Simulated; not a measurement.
# The vacancy V_Rh in MgRh2O4 (Fd-3m) at charge −2, part 2 of 2

Aim: the structure, spin and electronic states of V_Rh in MgRh2O4 (Fd-3m) with charge −2. The model is a cell of 56 host atoms with 1 Rh taken out.

Plane-wave PAW DFT, PBEsol and LDA; relaxation and single points of a defect supercell at fixed charge in a uniform background.

So far: The starting structure; Geometry, PBEsol.

## (3) Single point

Level of this step: plane-wave PAW DFT, PBEsol; single point of a charged defect supercell on the structure relaxed with PBEsol.

This run also reports how far each state near the gap is spread, and the spin density at the nuclei.

The input, qm2_M1.point/input.yaml:

```yaml
crystal:
  checkpoint: "../qm2_M1.relax.run"
  host: checkpoint
total_charge: -2
basis:
  ecutwfc: 420
  xc_grid: 2
hamiltonian:
  xc: pbesol
kpoints:
  mp_grid: { grid: [1, 1, 1] }
magnetization:
  spin_polarized: true
  initial_magnetization: 1
  spin_locking: { lock_magnetization: hard }
scf:
  occupations: { method: fermi_dirac, width: 0.01 }
  max_iter: 60
output:
  forces: true
  eigenvalues: true
  charged_corrections:
    epsilon: 7.23
    static_epsilon: 10.77
    defect_position: [0.375, 0.125, 0.375]
  eigenstates: { localisation: true }
  populations: true
  efg: {}
checkpoint:
  read: "../qm2_M1.relax.run"
  write: "../qm2_M1.point.run"
  compress: false
  write_wavefunctions: false
  write_every: 100000
```

Started as:

```
$ dft run input.yaml --threads 4 --pin off --max-ram 6594MiB --backend cpu --events-out ev --progress --plain --runs-dir out
```

Numbers of over 12 decimals in the logs are rounded to 6 here.

What it wrote:

```text
[...]
crystal.checkpoint: the structure is that of <dir>, a `relax` run, at its step 5: its result, under pbesol at a charge of -2 e; 55 atoms read, 0 with a starting moment; crystal.structure_sha256 for this input is
Rh: output.efg is read without spin–orbit coupling, which moves field gradients at and beside such atoms by some per cent and up to a factor of two; PAW files take it under magnetization.noncollinear and magnetization.spin_orbit
[...]
Crystal: 55 atoms, lattice volume = 619.914 Å³
Basis set: ecut = 420 eV, 12149 PW (Γ), exchange–correlation on 120×120×120 points (8 copies of the dense FFT grid, shifted against one another)
Bands: 320, of which v1, the nominal top of the filled ones, is band 265 counted from 1 (264 counted from 0)
Symmetry: 1 space group operations
[...]
k-points: 1
[...]
Starting moments: Σ|m| = 1 μB on 55 of 55 sites; this step starts from the density that it was given
[...]
SCF iter   2: F=-128289.690914 eV  HF=-128289.690914 eV  |F-HF|=2.64e-8  |Δ(HF+E_count)|=   1.33e-8  Δρ=9.49e-7 (↑9.49e-7 ↓9.47e-7)  dr2=3.98e-8  dr2_m=1.01e-10  M=1.000 μB ∫|m|=1.189 μB  ethr=1.05e-11  ⟨swp⟩=2.0  Hψ=1143  notcnv=0
SCF 1 converged in 2 iterations: F = -128289.690914 eV  dr2 = 3.98e-8
[...]
SCF converged after 2 iterations
Magnetization: 1.0000 μB (265.0000 up, 264.0000 down)
Absolute magnetization: 1.1441 μB (∫|ρ↑−ρ↓|, with the PAW one-centre terms)
[...]
Per-site moments (μB) at R_I (Å): [(-4.400934726969197e-5, 0.797268), (-4.3783433468948755e-5, 0.797278), (-4.422433734458194e-5, 0.797312), [... 52 left out ...]
Free energy (F): -128289.690914 eV
[...]
Internal energy: -128289.690914 eV  (E = F + TS)
E sigma→0 (E₀):  -128289.690914 eV
Entropy (-TS):   -0.000000 eV (-0.000 meV/atom)
Fermi energy:    12.168240 (↑ 12.268943, ↓ 12.059401) eV
[...]
--- Forces (eV/Å), atoms counted from 1 ---
  atom   1  Mg    -0.00561828     0.00364232     0.00178828
  atom   2  Mg    -0.00342857    -0.00269019    -0.00403256
  [... 6 atoms left out ...]
  atom   9  Rh     0.01120070    -0.00295395     0.00436398
  [... 9 atoms left out ...]
  atom  19  Rh    -0.00365037     0.00233889    -0.01171684
  atom  20  Rh     0.00484633    -0.01126026     0.00595584
  [... 1 atom left out ...]
  atom  22  Rh    -0.00501631     0.01066325    -0.00320693
  [... 5 atoms left out ...]
  atom  28  O      0.00855850     0.00840394    -0.00743647
  [... 3 atoms left out ...]
  atom  32  O     -0.00778421    -0.00907918    -0.00846585
  [... 3 atoms left out ...]
  atom  36  O     -0.00812310     0.00797265     0.00823760
  [... 4 atoms left out ...]
  atom  41  O      0.00868829     0.01019405     0.00802936
  [... 2 atoms left out ...]
  atom  44  O      0.01027824    -0.00794785    -0.00899751
  [... 9 atoms left out ...]
  atom  54  O     -0.00730051    -0.00757260     0.00816352
  [... 1 atom left out ...]
  max |Σ_I F_I| component: 1.52e-5 eV/Å
--- PAW observables at the nuclei: V_zz in 10²¹ V/m², potentials from the cell's mean, atoms counted from 1 ---
  [... 16 lines on atoms farther from the defect left out ...]
  atom   9  Rh V_zz =    -4.254244   η = 0.8982   by run symmetry: allowed
            electrostatic potential = -7017.578591 V   contact ρ = 788658.164540 e/Å³   contact ρ_s (e/Å³): all electrons -0.202604, valence -0.039586
  [... 18 lines on atoms farther from the defect left out ...]
  atom  19  Rh V_zz =    -4.255328   η = 0.8963   by run symmetry: allowed
[...]
atom  20  Rh V_zz =    -4.255906   η = 0.8974   by run symmetry: allowed
[...]
atom  22  Rh V_zz =    -4.255180   η = 0.8994   by run symmetry: allowed
[...]
atom  28  O  V_zz =    -8.512804   η = 0.5258   by run symmetry: allowed
[...]
atom  32  O  V_zz =    -8.513824   η = 0.5259   by run symmetry: allowed
[...]
atom  36  O  V_zz =    -8.512921   η = 0.5260   by run symmetry: allowed
[...]
atom  41  O  V_zz =    -8.515183   η = 0.5257   by run symmetry: allowed
[...]
atom  44  O  V_zz =    -8.515480   η = 0.5259   by run symmetry: allowed
[...]
atom  54  O  V_zz =    -8.516155   η = 0.5259   by run symmetry: allowed
[...]
--- Charged-cell corrections in eV (Makov–Payne, q = -2.000 e, ε = 7.230 of the electrons, 10.770 with the ions) ---
[...]
E_corr1          = +1.325474  (monopole, q²α_M/2εL)
  F Makov-Payne    = n/a  (the rows are of the electrons' constant alone; dft place-levels tells what screens the charge)
[...]
--- Band table (eV) ---
[...]
--- Löwdin populations: 55 sites ---
  site symbol       q [e]    m [muB]
     0     Mg      8.4139    -0.0006
     1     Mg      8.4139    -0.0005
  [... 6 atoms left out ...]
     8     Rh     15.9732     0.0832
  [... 9 atoms left out ...]
    18     Rh     15.9733     0.0831
    19     Rh     15.9733     0.0832
  [... 1 atom left out ...]
    21     Rh     15.9733     0.0832
  [... 5 atoms left out ...]
    27      O      6.8643     0.0688
  [... 3 atoms left out ...]
    31      O      6.8643     0.0689
  [... 3 atoms left out ...]
    35      O      6.8643     0.0689
  [... 4 atoms left out ...]
    40      O      6.8643     0.0688
  [... 2 atoms left out ...]
    43      O      6.8643     0.0688
  [... 9 atoms left out ...]
    53      O      6.8642     0.0689
  [... 1 atom left out ...]
  spilling = 0.004716 (of n_electrons = 529.000000)
```

It took 13 s on 4 threads of Arm Neoverse V2, shared host; peak memory 1.3 GiB; 48 s of CPU time.

From eigenstates.tsv, first k-point; energies on the run's zero. The participation number counts the atoms that a state is spread over, of 55; bands count from 0.

| spin | band | energy (eV) | occupation | participation | largest share on | share |
| --- | --- | --- | --- | --- | --- | --- |
| down | 258 | 11.402 | 1.00 | 19.9 | Rh15 | 0.11 |
| down | 259 | 11.422 | 1.00 | 20.0 | Rh15 | 0.15 |
| down | 260 | 11.422 | 1.00 | 20.0 | Rh14 | 0.11 |
| down | 261 | 11.475 | 1.00 | 15.4 | Rh20 | 0.13 |
| down | 262 | 11.475 | 1.00 | 15.4 | Rh9 | 0.12 |
| down | 263 | 11.876 | 1.00 | 13.9 | Rh9 | 0.10 |
| down | 264 | 12.243 | 0.00 | 20.1 | Rh9 | 0.07 |
| down | 265 | 12.478 | 0.00 | 22.8 | Rh14 | 0.10 |
| down | 266 | 12.480 | 0.00 | 32.1 | Rh11 | 0.05 |
| down | 267 | 12.677 | 0.00 | 31.0 | Rh11 | 0.06 |
| down | 268 | 12.677 | 0.00 | 31.0 | Rh18 | 0.06 |
| up | 259 | 11.395 | 1.00 | 20.4 | Rh19 | 0.08 |
| up | 260 | 11.395 | 1.00 | 20.4 | Rh22 | 0.08 |
| up | 261 | 11.407 | 1.00 | 17.3 | Rh15 | 0.17 |
| up | 262 | 11.407 | 1.00 | 17.3 | Rh14 | 0.13 |
| up | 263 | 11.731 | 1.00 | 14.0 | Rh9 | 0.10 |
| up | 264 | 12.094 | 1.00 | 17.3 | Rh9 | 0.08 |
| up | 265 | 12.445 | 0.00 | 29.7 | Rh11 | 0.06 |
| up | 266 | 12.470 | 0.00 | 23.4 | Rh14 | 0.10 |
| up | 267 | 12.655 | 0.00 | 31.0 | Rh11 | 0.06 |
| up | 268 | 12.655 | 0.00 | 31.0 | Rh18 | 0.06 |
| up | 269 | 12.726 | 0.00 | 25.8 | Rh21 | 0.08 |

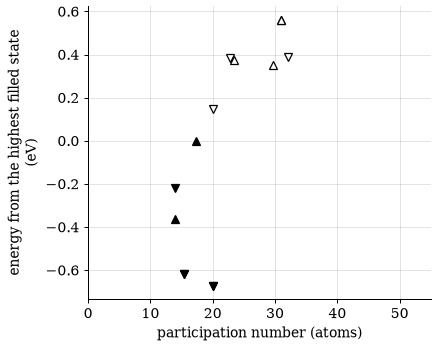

States next to the filling edge at the first k-point: energy against spread. Filled marks are occupied, open marks empty; triangles up and down are the spins.

Under PBEsol at the zone centre alone, the highest filled state is spin up, spread over 17 of 55 atoms, and the lowest empty one, 0.15 eV above it, is spin down, spread over 20 of 55 atoms.

Löwdin populations of the atoms near the centre, and their excess over far atoms of the same element, which can also hold differences between inequivalent host sites (the log counts sites from 0):

| atom | distance from the centre (Å) | electrons | excess |
| --- | --- | --- | --- |
| O54 | 2.26 | 6.864 | 0.025 |
| O36 | 2.26 | 6.864 | 0.025 |
| O32 | 2.27 | 6.864 | 0.025 |
| O41 | 2.27 | 6.864 | 0.025 |
| O44 | 2.27 | 6.864 | 0.025 |
| O28 | 2.27 | 6.864 | 0.025 |
| Rh19 | 3.00 | 15.973 | -0.080 |
| Rh9 | 3.00 | 15.973 | -0.080 |

The largest moments in the atoms' spheres: Rh9 0.07, Rh16 0.07, Rh20 0.07, Rh22 0.07, Rh19 0.07, Rh10 0.07 μB.

Contact couplings A = (2/3) μ0 ge μB gN μN ρs / (2S h), for each element's most abundant magnetic isotope:

| atom | isotope | distance from the centre (Å) | contact spin density (e/Å³) | A (MHz) |
| --- | --- | --- | --- | --- |
| O48 | 17O | 3.55 | 0.0956 | -8.6 |
| O27 | 17O | 3.55 | 0.0955 | -8.6 |
| O39 | 17O | 6.25 | 0.0508 | -4.6 |
| O29 | 17O | 6.25 | 0.0508 | -4.6 |
| O34 | 17O | 6.25 | 0.0508 | -4.6 |
| O47 | 17O | 6.25 | 0.0508 | -4.6 |
| O55 | 17O | 6.25 | 0.0508 | -4.6 |
| O43 | 17O | 6.25 | 0.0508 | -4.6 |
| Rh9 | 103Rh | 3.00 | -0.203 | 4.2 |
| Rh16 | 103Rh | 3.00 | -0.202 | 4.2 |

## (4) Single point on the relaxed structure, LDA

LDA on the same structure is run to see how far the result rests on the functional, though not on the errors that semilocal functionals share.

qm2_M1.lda/input.yaml, as its differences from qm2_M1.point/input.yaml of step 3:

```diff
@@ -8,3 +8,3 @@
 hamiltonian:
-  xc: pbesol
+  xc: lda
 kpoints:
@@ -25,8 +25,4 @@
     defect_position: [0.375, 0.125, 0.375]
-  eigenstates: { localisation: true }
-  populations: true
-  efg: {}
 checkpoint:
-  read: "../qm2_M1.relax.run"
-  write: "../qm2_M1.point.run"
+  write: "../qm2_M1.lda.run"
   compress: false
```

What it wrote:

```text
[...]
Crystal: 55 atoms, lattice volume = 619.914 Å³
Basis set: ecut = 420 eV, 12149 PW (Γ), exchange–correlation on 120×120×120 points (8 copies of the dense FFT grid, shifted against one another)
Bands: 320, of which v1, the nominal top of the filled ones, is band 265 counted from 1 (264 counted from 0)
Symmetry: 1 space group operations
[...]
k-points: 1
[...]
Starting moments: Σ|m| = 1 μB on 55 of 55 sites
[...]
SCF iter   1: F=—  HF=-127075.711238 eV  |F-HF|=—  |Δ(HF+E_count)|=         —  Δρ=5.62e-2 (↑5.48e-2 ↓5.62e-2)  dr2=2.04e1  dr2_m=4.99e-2  M=1.000 μB ∫|m|=1.056 μB  β_m=0.30  ethr=3.10e-3  ⟨swp⟩=6.0  Hψ=2632  notcnv=0
[...]
atom   2  Mg     0.01928438     0.00339131     0.01874146
  [... 6 atoms left out ...]
  atom   9  Rh     0.01460140    -0.01333473     0.01475584
  [... 9 atoms left out ...]
  atom  19  Rh    -0.01408844     0.01268000    -0.01523880
  atom  20  Rh     0.01525560    -0.01484840     0.01642329
  [... 1 atom left out ...]
  atom  22  Rh    -0.01541064     0.01405562    -0.01359087
  [... 5 atoms left out ...]
  atom  28  O     -0.07478027     0.14791361    -0.14691369
  [... 3 atoms left out ...]
  atom  32  O     -0.14723621     0.07451383    -0.14800571
  [... 3 atoms left out ...]
  atom  36  O     -0.14754382     0.14753641    -0.07529726
  [... 4 atoms left out ...]
  atom  41  O      0.14812443    -0.07312163     0.14746427
  [... 2 atoms left out ...]
  atom  44  O      0.14974616    -0.14733513     0.07453742
  [... 9 atoms left out ...]
  atom  54  O      0.07642506    -0.14706443     0.14769443
  [... 1 atom left out ...]
  max |Σ_I F_I| component: 1.52e-5 eV/Å
[...]
E_corr1          = +1.325474  (monopole, q²α_M/2εL)
[...]
--- Band table (eV) ---
[...]
[key lines of the parts left out:]
SCF converged after 14 iterations
Magnetization: 1.0000 μB (265.0000 up, 264.0000 down)
Free energy (F): -127128.043712 eV
Fermi energy:    11.920614 (↑ 12.012989, ↓ 11.798681) eV
```

The job ended after 18 s (4 threads; peak memory 1.3 GiB).

In the SCF lines HF is the Harris–Foulkes energy and dr2 the Hartree energy of the density residual, in eV; the loop may stop once dr2 is under the threshold and the program's other checks hold. Hψ counts applications of the Hamiltonian.

Under LDA at the zone centre alone the largest force component on this structure is 0.15 eV/Å, so it isn't at rest in these settings. Filled and empty levels lie 0.12 eV apart, against 0.15 eV under PBEsol at the same k-points.

The largest moments in the atoms' spheres: Rh9 0.07, Rh16 0.07, Rh20 0.07, Rh22 0.07, Rh19 0.07, Rh10 0.07 μB.

From the caveats of place-levels on the PBEsol run of this state at the zone centre alone, each cut to its opening words:

- charge −2 (1 μB): how wide its charge is, is not read beside other atoms or cores, and a band state would take no correction
- charge −2 (1 μB): its only k-point is the zone centre, where a defect's energies can be off by tenths of an eV or more
- charge −2 (1 μB): flagged: stability check not made

## (5) Results

| Property | Result |
| --- | --- |
| charge | −2 |
| total moment | 1.00 μB, locked in the input |
| energy gained in the first finished relaxation of this state as set up | 2.51 eV, from the randomly displaced start |
| largest displacement from the ideal sites (PBEsol) | 0.24 Å |
| atoms nearest to the centre (PBEsol) | O 2.26, O 2.26, O 2.27, O 2.27, O 2.27, O 2.27 Å |
| highest filled state at the first k-point | spin up, spread over 17 of 55 atoms |
| lowest empty state at the first k-point | 0.15 eV above it, spin down, spread over 20 of 55 atoms |
| largest moment in an atom's sphere | 0.07 μB on Rh9; 5 others come within a tenth of that |
| largest contact hyperfine coupling | -8.6 MHz (17O, O48) |
| largest moment in an atom's sphere | 0.07 μB on Rh9; 5 others come within a tenth of that |

In words: At charge −2 the cell relaxes by 2.51 eV from its start (a figure that depends in part on that start) in its first finished relaxation; after the last one (PBEsol) atoms stand up to 0.24 Å from the ideal sites; at the first k-point the highest filled state is spread over 17 of 55 atoms and the lowest empty one lies 0.15 eV above it. place-levels (PBEsol) holds charge −2 at 1 μB, and puts (−1/−2) at 1.05 eV and (−2/−3) at 1.05 eV (with band filling) above the valence top, with a gap of 1.05 eV. The energy fell by 2.505 eV from the randomly displaced start; against the sites as typed, O41 ends farthest off, by 0.24 Å, once the mean shift is taken out. Under LDA at the zone centre alone, the place-levels run that reads this state adds a band-filling term of -0.07 eV, which it does where it finds carriers beyond a band edge of the host. What this leaves open: sampling at the zone centre alone can move energies of charged and open-shell states by tenths of an eV or more in cells of this size; the images are only 8.5 Å apart; PBEsol makes the gap too small and tends to spread out bound carriers; spin–orbit coupling, which can matter with heavy atoms, is left out.

[Logs are printed without paths, hosts, clocks, repeated set-up lines and the standing remarks that a program may print on its own settings, such as how far it seeks lower states.]

[Hosts, paths, dates, database ids (printed as entryN), source tags and the programs' standing remarks are cut or masked in the printed files.]

[A defect's name tells the site on which it was built; relaxed atoms can leave that site.]

[For some hosts the program warned that the k-mesh of the response run may be too coarse for force constants and the static dielectric constant; such warnings are not shown here.]
